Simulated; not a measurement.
## Single-point calculation of Gd2GeMoO8 (part 1 of 2)

- system: Gd2GeMoO8 (I-4, 12 atoms in the cell)
- method: DFT PBEsol, scalar-relativistic, plane waves, PAW, spin-polarised

The structure derives from a Materials Project entry. Figures and captions count atoms from 1; the log counts them from 0 in places.

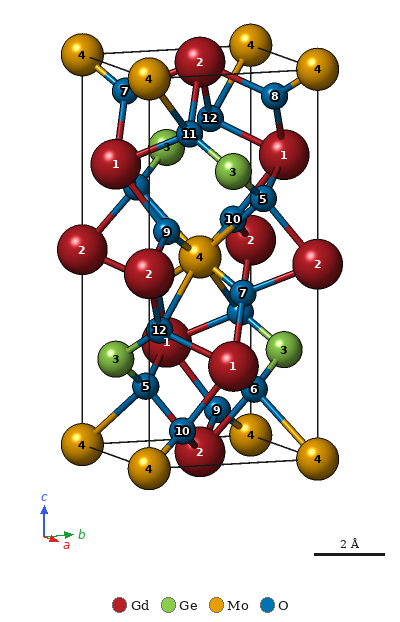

Figure 1. The input geometry (ball-and-stick view of the cell 2 times as large as that of the calculation, set on its symmetry axes, seen slightly off an axis; atoms are numbered from 1 in the order of the input). An atom can appear more than once, as a periodic image.

The input:
```yaml
crystal:
  lattice:
    - [-2.6068773, 2.6068773, 5.66739076]
    - [2.6068773, -2.6068773, 5.66739076]
    - [2.6068773, 2.6068773, -5.66739076]
  atoms:
    - { symbol: Gd, position: [0.75, 0.25, 0.5], spin: 7.0 }
    - { symbol: Gd, position: [0.5, 0.5, 0.0], spin: 7.0 }
    - { symbol: Ge, position: [0.25, 0.75, 0.5] }
    - { symbol: Mo, position: [0.0, 0.0, 0.0] }
    - { symbol: O, position: [0.407581, 0.500764, 0.57909] }
    - { symbol: O, position: [0.921674, 0.828491, 0.42091] }
    - { symbol: O, position: [0.072041, 0.17768, 0.411765] }
    - { symbol: O, position: [0.765915, 0.660276, 0.588235] }
    - { symbol: O, position: [0.82232, 0.234085, 0.894361] }
    - { symbol: O, position: [0.339724, 0.927959, 0.105639] }
    - { symbol: O, position: [0.171509, 0.592419, 0.093183] }
    - { symbol: O, position: [0.499236, 0.078326, 0.906817] }
basis:
  ecutwfc: 420
kpoints:
  mp_grid: { grid: [6, 6, 6] }
hamiltonian:
  xc: pbesol
scf:
  occupations: { method: gaussian, width: 0.1 }
  lower_state_search: "off"
output:
  forces: true
  stress: true
  eigenvalues: true
  populations: true
  hubbard: { sites: [{ species: Gd, l: f }] }
magnetization:
  spin_polarized: true
```

Run on 8 threads of Arm Neoverse V2, 24 GiB of memory available, shared host.

Run as:
```bash
dft run input.yaml --threads 8 --pin off --max-ram 14336MiB --backend cpu --events-out ev --progress --plain --runs-dir out
```

Log:
```
Gd: projections on atomic orbitals take those of the free atom [Kr 4d10] 4f7 5s2 5p6 5d1 6s2, of charge +0.00 (hamiltonian.pseudopotentials.projection_atoms); the dataset's partial waves leave at most 2.5e-4 of an orbital's norm unspanned inside its sphere
Engine: dft, aarch64-unknown-linux-gnu
Pseudopotentials: kind: paw
Pseudopotential: Gd, paw, valence charge 18, recommended cutoff 420 eV (normal), Gd.paw
Pseudopotential: Ge, paw, valence charge 14, recommended cutoff 420 eV (normal), Ge.paw
Pseudopotential: Mo, paw, valence charge 14, recommended cutoff 420 eV (normal), Mo.paw
Pseudopotential: O, paw, valence charge 6, recommended cutoff 420 eV (normal), O.paw
Functional definition: PBEsol
  exchange = pbesol_x
  correlation = pbesol_c
Crystal: 12 atoms, lattice volume = 154.058 Å³
Basis set: ecut = 420 eV, 3043 PW (Γ), exchange–correlation on 96×96×96 points (8 copies of the dense FFT grid, shifted against one another)
Bands: 76, of which v1, the nominal top of the filled ones, is band 56 counted from 1 (55 counted from 0)
Symmetry: 4 space group operations
Space group: I-4 (ITA 82), of the structure as read, at distance tolerance 5.4e-5 Å
Magnetic group: BNS 82.39 (UNI 699), of the structure as read, at distance tolerance 5.4e-5 Å
k-points: 36 of 216 (time reversal used)
Non-local potential: Gd, projectors of the file, l = 0: 3, l = 1: 2, l = 2: 2, l = 3: 3
Non-local potential: Ge, projectors of the file, l = 0: 2, l = 1: 2, l = 2: 3, l = 3: 1
Non-local potential: Mo, projectors of the file, l = 0: 3, l = 1: 2, l = 2: 2, l = 3: 1
Non-local potential: O, projectors of the file, l = 0: 2, l = 1: 2, l = 2: 1
PAW form: soft (Blöchl's): semilocal exchange-correlation on the pseudo side does not see the compensation charge
PAW frozen core: Gd, regenerated for the run's functional, and the local potential with it (the file was generated under x = pbe(κ = 0.804, μ = 0.2195149727645171), c = pbe(β = 0.06672455060314922))
PAW frozen core: Ge, regenerated for the run's functional, and the local potential with it (the file was generated under x = pbe(κ = 0.804, μ = 0.2195149727645171), c = pbe(β = 0.06672455060314922))
PAW frozen core: Mo, regenerated for the run's functional, and the local potential with it (the file was generated under x = pbe(κ = 0.804, μ = 0.2195149727645171), c = pbe(β = 0.06672455060314922))
PAW frozen core: O, regenerated for the run's functional, and the local potential with it (the file was generated under x = pbe(κ = 0.804, μ = 0.2195149727645171), c = pbe(β = 0.06672455060314922))
PAW one-centre angular grid: Gd, 590 points (default); XC on 64 Gauss nodes
PAW one-centre angular grid: Ge, 590 points (default); XC on 64 Gauss nodes
PAW one-centre angular grid: Mo, 590 points (default); XC on 64 Gauss nodes
PAW one-centre angular grid: O, 110 points (default); XC on 64 Gauss nodes
Initial density: superposition of atomic densities (chi_scale 0.1, normalization cell, long waves kept (reshape's long-wave potential 0.02 eV rms))
Starting moments: Σ|m| = 14 μB on 2 of 12 sites
Initial wavefunctions: pseudopotential atomic-orbital guess
Functional: x = pbesol(κ = 0.804, μ = 0.12345679012345678), c = pbesol(β = 0.046)
SCF iter   1: F=—  HF=-32135.796165 eV  |F-HF|=—  |Δ(HF+E_count)|=         —  Δρ=5.53e-1 (↑2.13e-1 ↓5.53e-1)  dr2=1.13e3  dr2_m=5.18e1  M=1.649 μB ∫|m|=1.709 μB  β_m=0.02  ethr=3.10e-3  ⟨swp⟩=5.8  Hψ=18378  notcnv=0
Mixer restart at iter 1: flushing history
preconditioner: auto → Kerker (q_TF=auto, 2.587 Å⁻¹)  [metal: Δε(μ)=0.009 eV  Ē_g=14.608 eV  σ=0.100 eV  W_gap=0.05  n_scr=36 (ndim 8)  ℏωp=30.8 eV  f_vac=0.000  D(μ)=12.40/eV (n_scr^D=138)]
spin=Collinear: Kerker preconditioning applied to the charge; magnetization (m = ρ↑ − ρ↓) channel mixes plain (no charge-response kernel on spin).
SCF iter   2: F=—  HF=-32111.595384 eV  |F-HF|=—  |Δ(HF+E_count)|=    2.42e1  Δρ=2.37e-1 (↑1.81e-1 ↓2.37e-1)  dr2=3.72e2  dr2_m=6.22e0  M=7.874 μB ∫|m|=7.875 μB  β_m=0.04  ethr=3.10e-3  ⟨swp⟩=2.5  Hψ=10428  notcnv=0  defer=900
Mixer restart at iter 2: flushing history
SCF iter   3: F=—  HF=-32107.628194 eV  |F-HF|=—  |Δ(HF+E_count)|=    3.97e0  Δρ=1.82e-1 (↑1.64e-1 ↓1.82e-1)  dr2=3.32e1  dr2_m=3.90e1  M=14.000 μB ∫|m|=14.074 μB  β_m=0.16  ethr=3.10e-3  ⟨swp⟩=3.9  Hψ=11059  notcnv=0  defer=608
Mixer restart at iter 3: flushing history
SCF iter   4: F=—  HF=-32106.527058 eV  |F-HF|=—  |Δ(HF+E_count)|=    1.10e0  Δρ=1.54e-1 (↑1.40e-1 ↓1.54e-1)  dr2=3.05e1  dr2_m=2.76e1  M=14.000 μB ∫|m|=14.031 μB  β_m=0.28  ethr=3.10e-3  ⟨swp⟩=2.1  Hψ=6925  notcnv=0  defer=546
Mixer restart at iter 4: flushing history
SCF iter   5: F=—  HF=-32104.625238 eV  |F-HF|=—  |Δ(HF+E_count)|=    1.90e0  Δρ=1.15e-1 (↑1.06e-1 ↓1.15e-1)  dr2=2.62e1  dr2_m=1.48e1  M=14.000 μB ∫|m|=14.008 μB  β_m=0.52  ethr=3.10e-3  ⟨swp⟩=2.2  Hψ=7331  notcnv=0  defer=546
Mixer restart at iter 5: flushing history
SCF iter   6: F=—  HF=-32101.754357 eV  |F-HF|=—  |Δ(HF+E_count)|=    2.87e0  Δρ=6.60e-2 (↑6.20e-2 ↓6.60e-2)  dr2=1.93e1  dr2_m=4.01e0  M=14.000 μB ∫|m|=14.000 μB  β_m=0.96  ethr=3.10e-3  ⟨swp⟩=2.6  Hψ=9905  notcnv=0  defer=549
Mixer restart at iter 6: flushing history
SCF iter   7: F=—  HF=-32100.335223 eV  |F-HF|=—  |Δ(HF+E_count)|=    1.42e0  Δρ=2.82e-2 (↑2.82e-2 ↓2.68e-2)  dr2=9.66e0  dr2_m=1.59e-1  M=14.000 μB ∫|m|=14.000 μB  β_m=0.30  ethr=3.10e-3  ⟨swp⟩=3.0  Hψ=9900  notcnv=0  defer=607
Mixer restart at iter 7: flushing history
spin-set hold released at iteration 7 (site moments contracting): the magnetisation degrees of freedom join the quasi-Newton model from the next iteration; the mixer history was flushed
SCF iter   8: F=—  HF=-32102.881652 eV  |F-HF|=—  |Δ(HF+E_count)|=    2.55e0  Δρ=2.13e-2 (↑2.09e-2 ↓2.13e-2)  dr2=4.85e0  dr2_m=1.36e-1  M=14.000 μB ∫|m|=14.002 μB  β_m=0.65  ethr=3.10e-3  ⟨swp⟩=2.8  Hψ=9618  notcnv=0  defer=706
SCF iter   9: F=—  HF=-32105.414198 eV  |F-HF|=—  |Δ(HF+E_count)|=    2.53e0  Δρ=6.20e-3 (↑6.18e-3 ↓6.20e-3)  dr2=3.13e-1  dr2_m=8.33e-4  M=14.000 μB ∫|m|=14.012 μB  β_m=0.70  ethr=3.10e-3  ⟨swp⟩=3.6  Hψ=13909  notcnv=0  defer=684
SCF iter  10: F=—  HF=-32105.370462 eV  |F-HF|=—  |Δ(HF+E_count)|=   4.37e-2  Δρ=4.56e-3 (↑4.56e-3 ↓3.77e-3)  dr2=1.41e-1  dr2_m=7.36e-4  M=14.000 μB ∫|m|=14.026 μB  β_m=0.72  ethr=2.80e-4  ⟨swp⟩=3.1  Hψ=9845  notcnv=0  defer=697
SCF iter  11: F=—  HF=-32105.346723 eV  |F-HF|=—  |Δ(HF+E_count)|=   2.37e-2  Δρ=1.79e-3 (↑1.77e-3 ↓1.79e-3)  dr2=4.93e-2  dr2_m=2.52e-4  M=14.000 μB ∫|m|=14.022 μB  β_m=0.78  ethr=1.26e-4  ⟨swp⟩=2.5  Hψ=7926  notcnv=0  defer=697
SCF iter  12: F=—  HF=-32105.340746 eV  |F-HF|=—  |Δ(HF+E_count)|=   5.98e-3  Δρ=1.35e-3 (↑1.27e-3 ↓1.35e-3)  dr2=2.05e-2  dr2_m=1.65e-5  M=14.000 μB ∫|m|=14.027 μB  β_m=0.73  ethr=4.40e-5  ⟨swp⟩=2.3  Hψ=7324  notcnv=0  defer=697
SCF iter  13: F=—  HF=-32105.337749 eV  |F-HF|=—  |Δ(HF+E_count)|=   3.00e-3  Δρ=6.19e-4 (↑4.48e-4 ↓6.19e-4)  dr2=3.47e-3  dr2_m=2.92e-5  M=14.000 μB ∫|m|=14.028 μB  β_m=0.72  ethr=1.83e-5  ⟨swp⟩=2.0  Hψ=7604  notcnv=0  defer=697
SCF iter  14: F=—  HF=-32105.337229 eV  |F-HF|=—  |Δ(HF+E_count)|=   5.20e-4  Δρ=1.95e-4 (↑1.42e-4 ↓1.95e-4)  dr2=3.94e-4  dr2_m=9.44e-6  M=14.000 μB ∫|m|=14.029 μB  β_m=0.86  ethr=3.10e-6  ⟨swp⟩=2.0  Hψ=7232  notcnv=0  defer=697
SCF iter  15: F=—  HF=-32105.337232 eV  |F-HF|=—  |Δ(HF+E_count)|=   3.02e-6  Δρ=8.14e-5 (↑8.14e-5 ↓7.96e-5)  dr2=8.25e-5  dr2_m=1.12e-7  M=14.000 μB ∫|m|=14.029 μB  β_m=0.93  ethr=3.51e-7  ⟨swp⟩=2.0  Hψ=8786  notcnv=0  defer=697
SCF iter  16: F=—  HF=-32105.337172 eV  |F-HF|=—  |Δ(HF+E_count)|=   6.02e-5  Δρ=7.44e-5 (↑7.44e-5 ↓7.04e-5)  dr2=5.03e-5  dr2_m=1.49e-7  M=14.000 μB ∫|m|=14.030 μB  β_m=0.86  ethr=7.37e-8  ⟨swp⟩=2.0  Hψ=9019  notcnv=0  defer=697
SCF iter  17: F=—  HF=-32105.337165 eV  |F-HF|=—  |Δ(HF+E_count)|=   6.70e-6  Δρ=2.16e-5 (↑2.08e-5 ↓2.16e-5)  dr2=8.64e-6  dr2_m=3.49e-8  M=14.000 μB ∫|m|=14.029 μB  β_m=0.93  ethr=4.49e-8  ⟨swp⟩=2.1  Hψ=7322  notcnv=0  defer=695
SCF iter  18: F=—  HF=-32105.337165 eV  |F-HF|=—  |Δ(HF+E_count)|=   2.26e-7  Δρ=1.55e-5 (↑1.55e-5 ↓1.22e-5)  dr2=1.93e-6  dr2_m=1.13e-8  M=14.000 μB ∫|m|=14.029 μB  β_m=0.82  ethr=7.71e-9  ⟨swp⟩=2.0  Hψ=8726  notcnv=0  defer=695
SCF iter  19: F=—  HF=-32105.337165 eV  |F-HF|=—  |Δ(HF+E_count)|=   5.57e-7  Δρ=6.97e-6 (↑6.97e-6 ↓6.48e-6)  dr2=3.74e-7  dr2_m=7.62e-10  M=14.000 μB ∫|m|=14.029 μB  β_m=0.79  ethr=1.73e-9  ⟨swp⟩=2.0  Hψ=8746  notcnv=0  defer=695
SCF iter  20: F=—  HF=-32105.337165 eV  |F-HF|=—  |Δ(HF+E_count)|=   7.25e-9  Δρ=3.71e-6 (↑3.71e-6 ↓3.59e-6)  dr2=1.43e-7  dr2_m=2.14e-10  M=14.000 μB ∫|m|=14.029 μB  β_m=0.86  ethr=3.34e-10  ⟨swp⟩=2.0  Hψ=8737  notcnv=0  defer=695
SCF iter  21: F=-32105.337165 eV  HF=-32105.337165 eV  |F-HF|=4.32e-8  |Δ(HF+E_count)|=   3.55e-8  Δρ=3.29e-6 (↑3.18e-6 ↓3.29e-6)  dr2=7.90e-8  dr2_m=1.81e-10  M=14.000 μB ∫|m|=14.029 μB  ethr=8.93e-11  ⟨swp⟩=13.8  Hψ=27576  notcnv=0
SCF 1 converged in 21 iterations: F = -32105.337165 eV  dr2 = 7.90e-8
  greatest PAW one-centre occupation: 0.999 electrons in one spin orbital (limit 2), on the Mo atom at site 3 (counted from 0), in its partial waves of l = 0
```

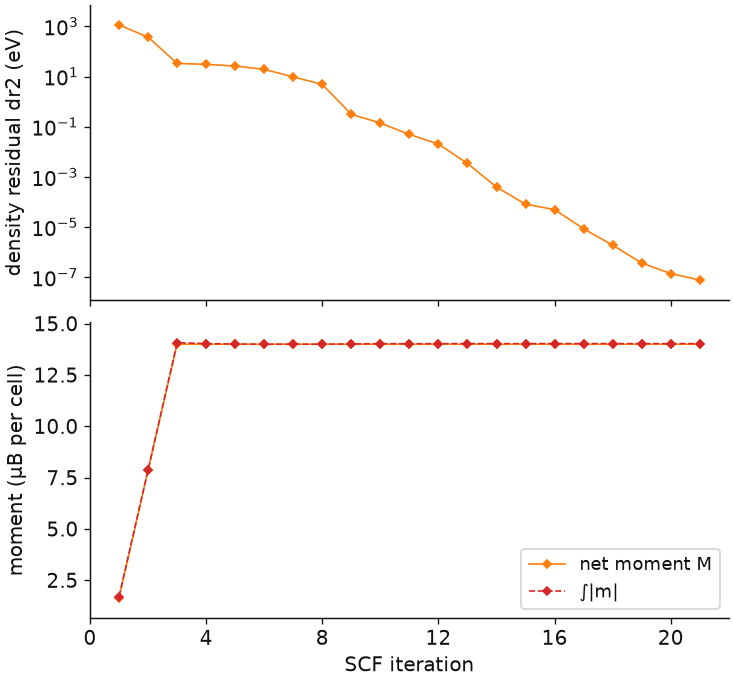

Figure 2. Convergence of the self-consistent field: density residual dr2 and magnetic moment against the SCF iteration. The residual falls at every step. The net moment goes from 1.6 to 14.0 μB per cell.

```
SCF converged after 21 iterations
Magnetization: 14.0000 μB (63.0000 up, 49.0000 down)
Absolute magnetization: 14.0309 μB (∫|ρ↑−ρ↓|, with the PAW one-centre terms)
Spin contamination: 0.0136 ħ² per cell (⟨S²⟩ above its minimum at these occupations)
Per-site moments (μB) at R_I (Å): [(6.840322377054283, 0.9937612168864631), (6.830898956839064, 0.984661937132879), (0.0008498145388526505, 0.7460247479615572), (0.008722011777438664, 0.7492911093301282), (0.0031577496326019075, 0.7460247479615575), (0.0031577496326015753, 0.7460247479615574), (-0.0009379227346927691, 0.7492911093301284), (-0.0009379227346917359, 0.7492911093301285), (-0.0009379227346924158, 0.7492911093301285), (-0.0009379227346921189, 0.7492911093301282), (0.003157749632602214, 0.7460247479615573), (0.0031577496326020116, 0.7460247479615572)]
Free energy (F): -32105.337165 eV
Harris-Foulkes:  -32105.337165 eV  (|F-HF|=4.32e-8)
Internal energy: -32105.337165 eV  (E = F + TS)
E sigma→0 (E₀):  -32105.337165 eV
Fermi energy:    10.282169 eV
```

Run time: the PBEsol single point behind this (12 atoms in its input) took 27 s of wall time on 8 threads of Arm Neoverse V2. The machine was shared, and the program was a development build.
